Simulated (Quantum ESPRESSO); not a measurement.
# BaMn2As2: which magnetic order is lowest, part 2 of 2

Wanted: the moments of BaMn2As2 and the energy of each order that was tried.

Quantum ESPRESSO 7.5; LDA; plane waves with GBRV 1.5 LDA potentials, no spin-orbit coupling.

So far, absolute magnetization (μB): step 2 (start 1: ferro ++) 7.67.

### Step 3. Run 2 (antiferro +−)

The input, pw.in:

```
&CONTROL
  calculation = 'scf'
  prefix = 'pwscf'
  outdir = './tmp'
  pseudo_dir = './pseudo'
  disk_io = 'nowf'
/
&SYSTEM
  ibrav = 0
  nat = 5
  ntyp = 4
  ecutwfc = 40
  ecutrho = 280
  nbnd = 34
  occupations = 'smearing'
  smearing = 'fd'
  degauss = 0.00734986
  nspin = 2
  starting_magnetization(1) = 0
  starting_magnetization(2) = 0.2333
  starting_magnetization(3) = -0.2333
  starting_magnetization(4) = 0
/
&ELECTRONS
  conv_thr = 1d-08
  electron_maxstep = 150
  mixing_beta = 0.3
/
ATOMIC_SPECIES
Ba    137.3270 ba_lda_v1.uspp.F.UPF
Mn1    54.9380 mn_lda_v1.5.uspp.F.UPF
Mn2    54.9380 mn_lda_v1.5.uspp.F.UPF
As     74.9216 as_lda_v1.uspp.F.UPF
CELL_PARAMETERS angstrom
  -2.1318397545    2.1318397545    6.6904855244
   2.1318397545   -2.1318397545    6.6904855244
   2.1318397545    2.1318397545   -6.6904855244
ATOMIC_POSITIONS crystal
Ba      0.0000000000    0.0000000000    0.0000000000
Mn1     0.7500000000    0.2500000000    0.5000000000
Mn2     0.2500000000    0.7500000000    0.5000000000
As      0.6380767200    0.6380767200    0.0000000000
As      0.3619232800    0.3619232800    0.0000000000
K_POINTS automatic
8 8 8 0 0 0
```

Command:

```console
> OMP_NUM_THREADS=1 mpirun -n 4 pw.x -nk 4 -in pw.in > pw.out
```

What it wrote:

```text
[banner, memory and clock lines left out]
Program PWSCF v.7.5 starts

     Message from routine setup:
     using ibrav=0 with symmetry is DISCOURAGED, use correct ibrav instead

     bravais-lattice index     =            0
     lattice parameter (alat)  =      13.8676  a.u.
     unit-cell volume          =     820.7735 (a.u.)^3
     number of atoms/cell      =            5
     number of atomic types    =            4
     number of electrons       =        50.00
     number of Kohn-Sham states=           34
     kinetic-energy cutoff     =      40.0000  Ry
     charge density cutoff     =     280.0000  Ry
     scf convergence threshold =      1.0E-08
     mixing beta               =       0.3000
     number of iterations used =            8  plain     mixing
     Exchange-correlation= SLA  PZ   NOGX NOGC
                           (   1   1   0   0   0   0   0)

     celldm(1)=  13.867561  celldm(2)=   0.000000  celldm(3)=   0.000000
     celldm(4)=   0.000000  celldm(5)=   0.000000  celldm(6)=   0.000000

     crystal axes: (cart. coord. in units of alat)
               a(1) = (  -0.290505   0.290505   0.911709 )
               a(2) = (   0.290505  -0.290505   0.911709 )
               a(3) = (   0.290505   0.290505  -0.911709 )

     reciprocal axes: (cart. coord. in units 2 pi/alat)
               b(1) = ( -0.000000  1.721142  0.548420 )
               b(2) = (  1.721142 -0.000000  0.548420 )
               b(3) = (  1.721142  1.721142  0.000000 )

     PseudoPot. # 1 for Ba read from file:
     ba_lda_v1.uspp.F.UPF
     Pseudo is Ultrasoft + core correction, Zval = 10.0

     PseudoPot. # 2 for Mn read from file:
     mn_lda_v1.5.uspp.F.UPF
     Pseudo is Ultrasoft + core correction, Zval = 15.0

     PseudoPot. # 3 for Mn read from file:
     mn_lda_v1.5.uspp.F.UPF
     Pseudo is Ultrasoft + core correction, Zval = 15.0

     PseudoPot. # 4 for As read from file:
     as_lda_v1.uspp.F.UPF
     Pseudo is Ultrasoft + core correction, Zval =  5.0

     atomic species   valence    mass     pseudopotential
     Ba               10.00   137.32700     Ba( 1.00)
     Mn1              15.00    54.93800     Mn( 1.00)
     Mn2              15.00    54.93800     Mn( 1.00)
     As                5.00    74.92160     As( 1.00)

     Starting magnetic structure
     atomic species   magnetization
     Ba              0.000
     Mn1             0.233
     Mn2            -0.233
     As              0.000

      8 Sym. Ops. (no inversion) found

   Cartesian axes

     site n.     atom                  positions (alat units)
         1        Ba     tau(   1) = (   0.0000000   0.0000000   0.0000000  )
         2        Mn1    tau(   2) = (   0.0000000   0.2905048   0.4558547  )
         3        Mn2    tau(   3) = (   0.2905048   0.0000000   0.4558547  )
         4        As     tau(   4) = (  -0.0000000  -0.0000000   1.1634810  )
         5        As     tau(   5) = (  -0.0000000  -0.0000000   0.6599377  )

     number of k points=    59  Fermi-Dirac smearing, width (Ry)=  0.0073
                       cart. coord. in units 2pi/alat
        k(    1) = (   0.0000000   0.0000000   0.0000000), wk =   0.0019531
        k(    2) = (   0.2151427   0.2151427   0.0000000), wk =   0.0078125
        k(    3) = (   0.4302855   0.4302855   0.0000000), wk =   0.0078125
        k(    4) = (   0.6454282   0.6454282   0.0000000), wk =   0.0078125
        k(    5) = (  -0.8605710  -0.8605710   0.0000000), wk =   0.0039062
        [... 54 further k-points ...]

     Dense  grid:    64911 G-vectors     FFT dimensions: (  75,  75,  75)

     Smooth grid:    28015 G-vectors     FFT dimensions: (  60,  60,  60)

     Check: negative core charge=   -0.000019
     Generating pointlists ...
     new r_m :   0.1988 (alat units)  2.7563 (a.u.) for type    1
     new r_m :   0.1464 (alat units)  2.0309 (a.u.) for type    2
     new r_m :   0.1464 (alat units)  2.0309 (a.u.) for type    3
     new r_m :   0.1464 (alat units)  2.0309 (a.u.) for type    4

     Initial potential from superposition of free atoms

     starting charge      48.9867, renormalised to      50.0000

     negative rho (up, down):  5.027E-02 5.027E-02
     Starting wfcs are   47 randomized atomic wfcs

     Self-consistent Calculation

     iteration #  1     ecut=    40.00 Ry     beta= 0.30
     Davidson diagonalization with overlap
     ethr =  1.00E-02,  avg # of iterations =  2.0

     negative rho (up, down):  4.853E-02 4.853E-02

     total energy              =    -572.17792678 Ry
     estimated scf accuracy    <       1.24874754 Ry

     total magnetization       =     0.00 Bohr mag/cell
     absolute magnetization    =     7.26 Bohr mag/cell

     iteration #  2     ecut=    40.00 Ry     beta= 0.30
     Davidson diagonalization with overlap
     ethr =  2.50E-03,  avg # of iterations =  2.8

     negative rho (up, down):  4.811E-02 4.811E-02

     total energy              =    -572.23733458 Ry
     estimated scf accuracy    <       1.78522476 Ry

     total magnetization       =     0.00 Bohr mag/cell
     absolute magnetization    =     6.16 Bohr mag/cell

     [... further iterations left out ...]

     iteration # 15     ecut=    40.00 Ry     beta= 0.30
     Davidson diagonalization with overlap
     ethr =  1.53E-10,  avg # of iterations =  2.0

     negative rho (up, down):  4.536E-02 4.536E-02

     total energy              =    -572.48943821 Ry
     estimated scf accuracy    <       0.00000001 Ry

     total magnetization       =     0.00 Bohr mag/cell
     absolute magnetization    =     7.88 Bohr mag/cell

     iteration # 16     ecut=    40.00 Ry     beta= 0.30
     Davidson diagonalization with overlap
     ethr =  2.38E-11,  avg # of iterations =  3.8

     negative rho (up, down):  4.536E-02 4.536E-02

     Magnetic moment per site  (integrated on atomic sphere of radius R)
     atom   1 (R=0.199)  charge=  8.0022  magn= -0.0000
     atom   2 (R=0.146)  charge= 13.3195  magn=  3.5546
     atom   3 (R=0.146)  charge= 13.3195  magn= -3.5546
     atom   4 (R=0.146)  charge=  3.0810  magn= -0.0000
     atom   5 (R=0.146)  charge=  3.0810  magn= -0.0000

     End of self-consistent calculation

     Number of k-points >= 100: set verbosity='high' to print the bands.

     the Fermi energy is     8.8697 ev

!    total energy              =    -572.48943821 Ry
     estimated scf accuracy    <          5.8E-09 Ry
     smearing contrib. (-TS)   =      -0.00211609 Ry
     internal energy E=F+TS    =    -572.48732211 Ry

     The total energy is F=E-TS. E is the sum of the following terms:
     one-electron contribution =    -374.93329924 Ry
     hartree contribution      =     203.76258281 Ry
     xc contribution           =    -142.44112145 Ry
     ewald contribution        =    -258.87548423 Ry

     total magnetization       =     0.00 Bohr mag/cell
     absolute magnetization    =     7.88 Bohr mag/cell

     convergence has been achieved in  16 iterations
```

Wall time 2.8 min (4 MPI ranks of Intel Xeon Platinum 8375C at 2.90GHz (Ice Lake), shared host); peak memory 0.87 GiB.

Spin moment in the atom's sphere by atom:

```tsv
atom	spin moment in the atom's sphere (μB)
Ba1	0.00
Mn2	3.55
Mn3	-3.55
As4	0.00
As5	0.00
```

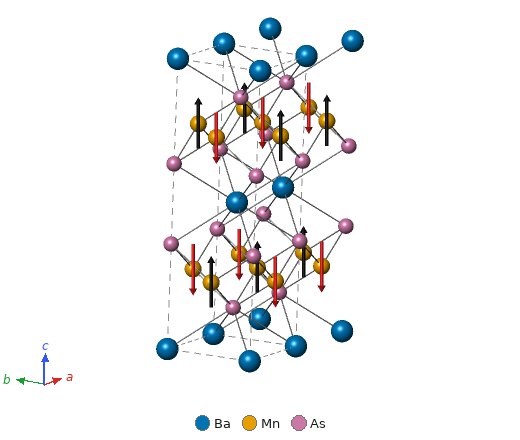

Spin moment in the atom's sphere as arrows, the longest 3.55 μB. Up and down stand for the sign. Arrows give size and sign along the axis of quantisation, drawn up and down the page. The two directions have two colours. 2×1×1 conventional cells are drawn. Some periodic images of atoms are drawn too.

Numbers from this step:

```
smearing term TS       : 0.02879 eV
magnetization          : 0 μB
absolute magnetization : 7.883 μB
final state            : antiferromagnetic
```

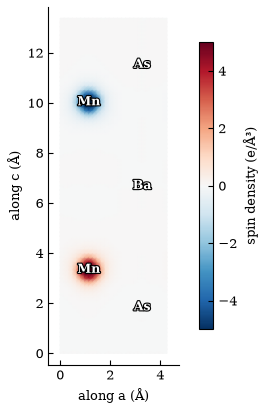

Spin density in the ac plane of the conventional cell at fractional y = 0.000, with atoms of Ba and Mn and As within 0.2 Å of it. The map starts off the cell's origin, so that atoms lie inside it.

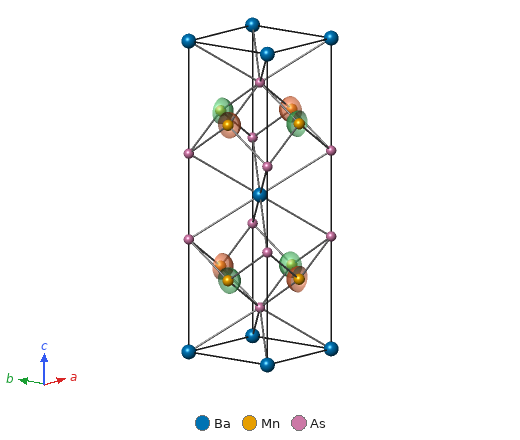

Surfaces of spin density = ±1.3 e/Å³, which hold about 50 % of the integral of its size. The two colours are the two signs.

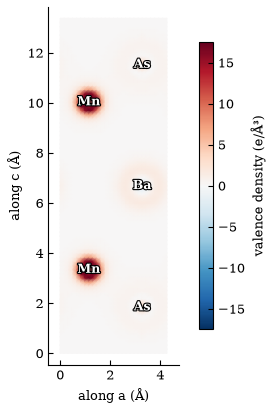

Valence density in the ac plane of the conventional cell at fractional y = 0.000, with atoms of Ba and Mn and As within 0.2 Å of it. It is the smooth field of the valence electrons, not physical close to the nuclei. The map starts off the cell's origin, so that atoms lie inside it.

### Step 4. Start 3: antiferro q=(0,1/2,0) +−+−

This order needs a doubled cell of 10 atoms. The wavevector q is in fractions of the reciprocal vectors of the crystal's primitive cell, as the cells of these inputs are built from it; moments change sign between cells as cos(2π q·R).

The input, pw.in:

```
&CONTROL
  calculation = 'scf'
  prefix = 'pwscf'
  outdir = './tmp'
  pseudo_dir = './pseudo'
  disk_io = 'nowf'
/
&SYSTEM
  ibrav = 0
  nat = 10
  ntyp = 4
  ecutwfc = 40
  ecutrho = 280
  nbnd = 64
  occupations = 'smearing'
  smearing = 'fd'
  degauss = 0.00734986
  nspin = 2
  starting_magnetization(1) = 0
  starting_magnetization(2) = 0.2333
  starting_magnetization(3) = -0.2333
  starting_magnetization(4) = 0
/
&ELECTRONS
  conv_thr = 2d-08
  electron_maxstep = 150
  mixing_beta = 0.3
/
ATOMIC_SPECIES
Ba    137.3270 ba_lda_v1.uspp.F.UPF
Mn1    54.9380 mn_lda_v1.5.uspp.F.UPF
Mn2    54.9380 mn_lda_v1.5.uspp.F.UPF
As     74.9216 as_lda_v1.uspp.F.UPF
CELL_PARAMETERS angstrom
  -2.1318397545    2.1318397545    6.6904855244
   4.2636795090   -4.2636795090   13.3809710488
   2.1318397545    2.1318397545   -6.6904855244
ATOMIC_POSITIONS crystal
Ba      0.0000000000    0.0000000000    0.0000000000
Ba      0.0000000000    0.5000000000    0.0000000000
Mn1     0.7500000000    0.1250000000    0.5000000000
Mn2     0.7500000000    0.6250000000    0.5000000000
Mn1     0.2500000000    0.3750000000    0.5000000000
Mn2     0.2500000000    0.8750000000    0.5000000000
As      0.6380767200    0.3190383600    0.0000000000
As      0.6380767200    0.8190383600    0.0000000000
As      0.3619232800    0.1809616400    0.0000000000
As      0.3619232800    0.6809616400    0.0000000000
K_POINTS automatic
8 4 8 0 0 0
```

What it wrote:

```text
     [... lines left out ...]
Program PWSCF v.7.5 starts
     [... lines left out ...]
     number of atoms/cell      =           10
     [... lines left out ...]
     number of electrons       =       100.00
     number of Kohn-Sham states=           64
     kinetic-energy cutoff     =      40.0000  Ry
     charge density cutoff     =     280.0000  Ry
     scf convergence threshold =      2.0E-08
     [... lines left out ...]
      4 Sym. Ops., with inversion, found ( 2 have fractional translation)
     [... lines left out ...]
     number of k points=    78  Fermi-Dirac smearing, width (Ry)=  0.0073
     [... lines left out ...]
     iteration # 16     ecut=    40.00 Ry     beta= 0.30
     [... lines left out ...]
     Magnetic moment per site  (integrated on atomic sphere of radius R)
     atom   1 (R=0.199)  charge=  8.0094  magn=  0.0000
     atom   2 (R=0.199)  charge=  8.0094  magn=  0.0000
     atom   3 (R=0.146)  charge= 13.3251  magn=  3.5027
     atom   4 (R=0.146)  charge= 13.3251  magn= -3.5027
     atom   5 (R=0.146)  charge= 13.3251  magn=  3.5027
     atom   6 (R=0.146)  charge= 13.3251  magn= -3.5027
     atom   7 (R=0.146)  charge=  3.0743  magn= -0.0077
     atom   8 (R=0.146)  charge=  3.0743  magn=  0.0077
     atom   9 (R=0.146)  charge=  3.0743  magn= -0.0077
     atom  10 (R=0.146)  charge=  3.0743  magn=  0.0077
     [... lines left out ...]
     the Fermi energy is     8.8192 ev
!    total energy              =   -1144.93411682 Ry
     estimated scf accuracy    <          3.1E-09 Ry
     smearing contrib. (-TS)   =      -0.01552304 Ry
     [... lines left out ...]
     total magnetization       =    -0.00 Bohr mag/cell
     absolute magnetization    =    15.55 Bohr mag/cell
     convergence has been achieved in  16 iterations
```

Wall time 16 min (4 MPI ranks); peak memory 2.6 GiB.

Spin moment in the atom's sphere by atom:

```tsv
atom	spin moment in the atom's sphere (μB)
Ba1	0.00
Ba2	0.00
Mn3	3.50
Mn4	-3.50
Mn5	3.50
Mn6	-3.50
As7	-0.01
As8	0.01
As9	-0.01
As10	0.01
```

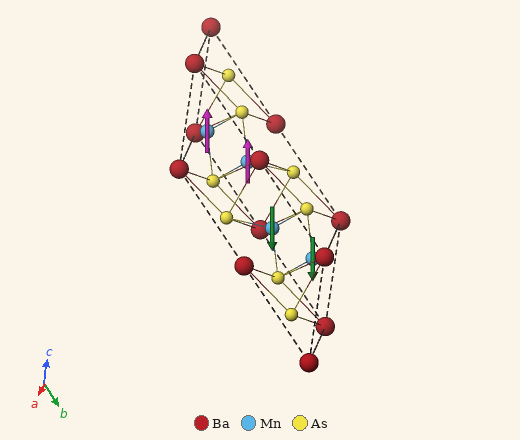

Spin moment in the atom's sphere as arrows, the longest 3.50 μB. Up and down stand for the sign. Arrows give size and sign along the axis of quantisation, drawn up and down the page. The two directions have two colours. Bonds to atoms that aren't drawn are left out. Some periodic images of atoms are drawn too.

Read from the output:

- smearing term TS: 0.2112 eV
- magnetization: 0 μB
- absolute magnetization: 15.55 μB
- final state: antiferromagnetic

### Step 5. Start 4: no spin polarisation

The input, pw.in:

```
&CONTROL
  calculation = 'scf'
  prefix = 'pwscf'
  outdir = './tmp'
  pseudo_dir = './pseudo'
  disk_io = 'nowf'
/
&SYSTEM
  ibrav = 0
  nat = 5
  ntyp = 3
  ecutwfc = 40
  ecutrho = 280
  nbnd = 34
  occupations = 'smearing'
  smearing = 'fd'
  degauss = 0.00734986
/
&ELECTRONS
  conv_thr = 1d-08
  electron_maxstep = 150
  mixing_beta = 0.3
/
ATOMIC_SPECIES
Ba    137.3270 ba_lda_v1.uspp.F.UPF
Mn     54.9380 mn_lda_v1.5.uspp.F.UPF
As     74.9216 as_lda_v1.uspp.F.UPF
CELL_PARAMETERS angstrom
  -2.1318397545    2.1318397545    6.6904855244
   2.1318397545   -2.1318397545    6.6904855244
   2.1318397545    2.1318397545   -6.6904855244
ATOMIC_POSITIONS crystal
Ba      0.0000000000    0.0000000000    0.0000000000
Mn      0.7500000000    0.2500000000    0.5000000000
Mn      0.2500000000    0.7500000000    0.5000000000
As      0.6380767200    0.6380767200    0.0000000000
As      0.3619232800    0.3619232800    0.0000000000
K_POINTS automatic
8 8 8 0 0 0
```

What it wrote:

```text
     [... lines left out ...]
Program PWSCF v.7.5 starts
     [... lines left out ...]
     number of atoms/cell      =            5
     [... lines left out ...]
     number of electrons       =        50.00
     number of Kohn-Sham states=           34
     kinetic-energy cutoff     =      40.0000  Ry
     charge density cutoff     =     280.0000  Ry
     scf convergence threshold =      1.0E-08
     [... lines left out ...]
     16 Sym. Ops., with inversion, found
     [... lines left out ...]
     number of k points=    59  Fermi-Dirac smearing, width (Ry)=  0.0073
     [... lines left out ...]
     iteration # 13     ecut=    40.00 Ry     beta= 0.30
     [... lines left out ...]
     the Fermi energy is     8.5681 ev
!    total energy              =    -572.35537041 Ry
     estimated scf accuracy    <          3.4E-09 Ry
     smearing contrib. (-TS)   =      -0.02344356 Ry
     [... lines left out ...]
     convergence has been achieved in  13 iterations
```

Wall time 71 s (4 MPI ranks); peak memory 0.87 GiB; 4.7 min of CPU time.

Read from the output:

* smearing term TS: 0.3190 eV
* final state: non-magnetic (no spin polarisation)

### Step 6. Energies of the orders

An order is kept where moments of 0.15 μB or more survive with the typed signs; meshes match where a doubled cell samples the same k points as the first cell.

Orders:

```tsv
start	final state	typed order kept	energy over the lowest (meV a seeded atom)	largest site moment (μB)	net moment (μB a cell of the first run)	mesh matched	CPU time (s)
ferro ++	ferromagnetic	yes	326.3	3.421	7.33	yes	542.3
antiferro +-	antiferromagnetic	yes	0	3.555	0	yes	668.2
antiferro q=(0,1/2,0) +-+-	antiferromagnetic	yes	152.2	3.503	0	yes	3839
no spin polarisation	non-magnetic	-	912	0	0	yes	283.2
```

### Step 7. Couplings from the energies

E = −Σ J e·e over ordered pairs of unit vectors, so each pair counts twice. As many shells are taken as there are differences of energy, so the couplings are solved for and no residual tests the model; further shells are folded in, and shells whose pairs keep their relative signs in all orders cancel and are not probed. Couplings from the energies:

```tsv
pair	distance (Å)	neighbours an atom	J (meV)
Mn-Mn	3.015	4	-40.79
Mn-Mn	4.264	4	-2.726
```

### Step 8. What came out

* lowest state found: antiferromagnetic (from antiferro +-)
* largest site moment: 3.55 μB
* next state with moments: antiferromagnetic, 152 meV a seeded atom higher
* state without moments: 912 meV a seeded atom higher
* J of the weightiest shell (Mn-Mn, 3.02 Å; E = −Σ J e·e, ordered pairs): -40.8 meV

The largest moment changes by 3.8 % between the kept orders, as for well localised moments. This is the lowest of 4 collinear or spinless starts, no proof of the ground state. A computed site moment is spin alone and hangs on the region that is counted: the program's spheres do not touch and miss the tail of the moment. Measured moments hold any orbital part as well, and belong to the order of the sample, which need not be the order of this run. Energies are free energies at an electronic temperature of 1160 K, which lowers moments and differences where the moments are itinerant.

Calculation against experiment:

| quantity | measured | in the sphere |
| --- | --- | --- |
| moment (Mn) (μB) | 3.88 | 3.55 (-8.4 %) |

Measured values from arxiv:1110.4969 (2011).

Verdict: The moment is off by -8.4 %. No cell relaxation is part of this session.

[Logs and program files are shortened in this print: banners, set-up blocks, solver, clock and traceback lines can be left out without a mark of their own.]

[Logs are printed without paths, hosts, clocks, repeated set-up lines and the standing remarks that a program may print on its own settings, such as how far it seeks lower states.]

[Hosts, paths, dates, database ids (printed as entryN), source tags and the programs' standing remarks are cut or masked in the printed files.]

[Where a cell is said to come from a database of computed structures, the database is the Materials Project.]
